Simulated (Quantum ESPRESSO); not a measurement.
# Energy of NiS along an even scaling of the cell

System: NiS (4 atoms in the cell).
Method: Kohn-Sham DFT of a periodic cell, LDA, PseudoDojo 0.4.1 SR LDA standard, spin-polarised (Quantum ESPRESSO 7.5).

The 7 runs differ only in the geometry, by an even scaling of the cell at fixed fractional positions. The structure derives from an entry of the Crystallography Open Database.

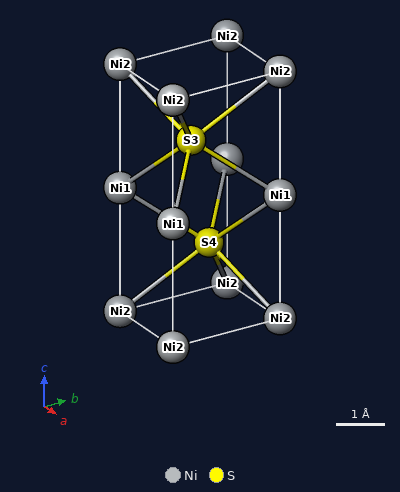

Figure 1. The structure of run 4 (ball-and-stick view of the cell of the calculation, seen slightly off an axis; atoms are numbered from 1 in the order of the input).

## Input of run 4
```
&CONTROL
  calculation = 'scf'
  prefix = 'pwscf'
  outdir = './tmp'
  pseudo_dir = './pseudo'
  tprnfor = .true.
  tstress = .true.
  disk_io = 'nowf'
/
&SYSTEM
  ibrav = 0
  nat = 4
  ntyp = 2
  ecutwfc = 98
  nbnd = 36
  occupations = 'smearing'
  smearing = 'fd'
  degauss = 0.00367493
  nspin = 2
  starting_magnetization(1) = 0.0556
  starting_magnetization(2) = 0
/
&ELECTRONS
  conv_thr = 8d-10
  electron_maxstep = 120
  mixing_beta = 0.3
/
ATOMIC_SPECIES
Ni    58.6934 Ni.upf
S     32.0600 S.upf
CELL_PARAMETERS angstrom
   3.4250000000    0.0000000000    0.0000000000
  -1.7125000000    2.9661370080    0.0000000000
   0.0000000000    0.0000000000    5.3400000000
ATOMIC_POSITIONS crystal
Ni     0.0000000000    0.0000000000    0.5000000000
Ni     0.0000000000    0.0000000000    0.0000000000
S      0.6666666667    0.3333333333    0.7500000000
S      0.3333333333    0.6666666667    0.2500000000
K_POINTS automatic
5 5 3 0 0 0
```

Command:
```bash
OMP_NUM_THREADS=1 pw.x -in pw.in > pw.out
```

Run 2 differs from it as follows:
```diff
-   3.4250000000    0.0000000000    0.0000000000
-  -1.7125000000    2.9661370080    0.0000000000
-   0.0000000000    0.0000000000    5.3400000000
+   3.3787105418    0.0000000000    0.0000000000
+  -1.6893552709    2.9260491613    0.0000000000
+   0.0000000000    0.0000000000    5.2678289908
```

## Results, with one run withheld

| run | volume per atom (Å³) | free energy per atom, from the lowest run given (meV) | pressure (GPa) |
| --- | --- | --- | --- |
| 1 | 12.749 | 0.00 | −4.56 |
| 2 | 13.020 | ? | ? |
| 3 | 13.291 | 25.42 | −10.26 |
| 4 | 13.562 | 44.78 | −12.61 |
| 5 | 13.834 | 67.89 | −14.69 |
| 6 | 14.105 | 94.30 | −16.51 |
| 7 | 14.376 | 123.62 | −18.11 |

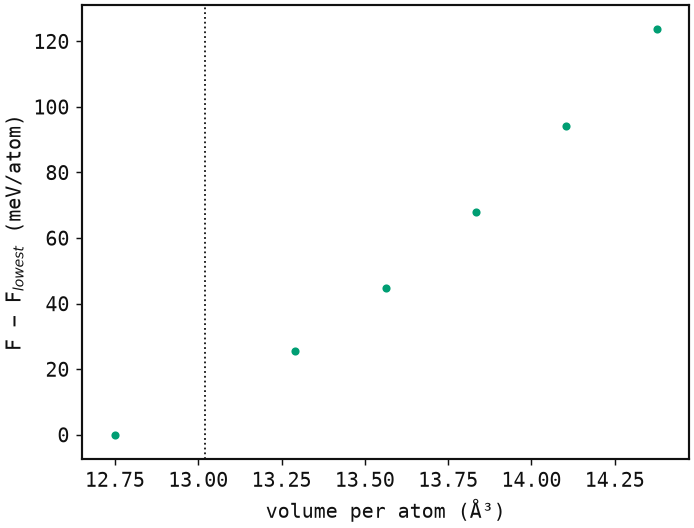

Figure 2. Free energy per atom of the runs given; the dotted line marks run 2.

Fit the runs given and predict run 2.

A cubic polynomial in V^(−2/3) (the Birch–Murnaghan form), fitted to the 6 runs given, misses them by at most 0.03 meV per atom. With x = V^(−2/3) − 0.17521 Å⁻², it reads F = 50.634 − 9588.6 x + 4.0402e+05 x² + 5.8926e+05 x³ (meV per atom). At run 2 it gives 10.34 meV per atom, and the run itself gives 10.30. The slope of the fit gives a pressure −dF/dV of −7.57 GPa there, and the run prints −7.59 GPa. The fit has no minimum inside this range.

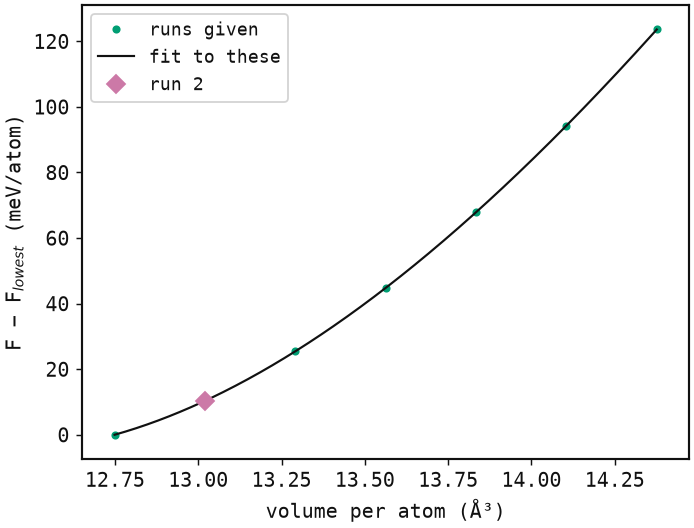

Figure 3. The fit and the withheld run.

## Some lines of the output (run 2)
```
[...]
     total energy              =    -715.01341978 Ry
     total energy              =    -715.01343753 Ry
     total energy              =    -715.01339101 Ry
     total energy              =    -715.01354849 Ry
     total energy              =    -715.01355642 Ry
     total energy              =    -715.01355671 Ry
     total energy              =    -715.01355843 Ry
     total energy              =    -715.01355845 Ry
     total energy              =    -715.01355874 Ry
     the Fermi energy is    13.7135 ev
!    total energy              =    -715.01355874 Ry
     The total energy is F=E-TS. E is the sum of the following terms:
     Computing stress (Cartesian axis) and pressure
          total   stress  (Ry/bohr**3)                   (kbar)     P=      -75.85
```

Notes: Points of doubt noted for this run: coarse mesh.

Time and hardware: 7 timed runs behind this (LDA single point; inputs of 4 atoms) needed 72 s to 1.9 min of wall time each (median 95 s), on one thread of Arm Neoverse V2. The hosts were shared with other jobs.
